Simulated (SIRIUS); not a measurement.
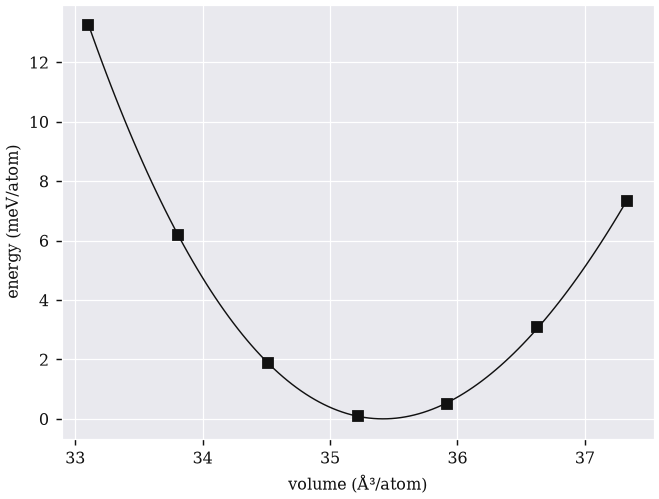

Plotted: energy against volume for CsPbCl₃, space group Pm-3m (No. 221).

Cell as given: a = 5.605 Å, b = 5.605 Å, c = 5.605 Å, α = 90.00°, β = 90.00°, γ = 90.00°; 5 atoms.

Method: all-electron LAPW DFT, no spin polarisation; energies at scaled volumes of the given cell, shape and fractions fixed, counted from the fit's minimum, third-order Birch-Murnaghan fit (SIRIUS 7.12.0). Level: PBEsol.

```tsv
setting	value
k mesh	5×5×5
occupations	Fermi–Dirac
smearing width	0.05 eV
potentials	all electron FP LAPW
program settings	basis apw+lo standard, gk cutoff 3.54 1/bohr, pw cutoff 20 1/bohr
```

**Give the fitted equation-of-state parameters.**

A third-order Birch–Murnaghan fit gives V0 = 35.42 Å³/atom, B0 = 25 GPa and B′ = 4.3.

Note: spin-orbit coupling left out, heavy elements.

Run time: a run of the PBEsol equation of state behind this (5 atoms in its input) took 26 min of wall time on 2 threads of Arm Neoverse V2. The host was shared, so the time is rough.
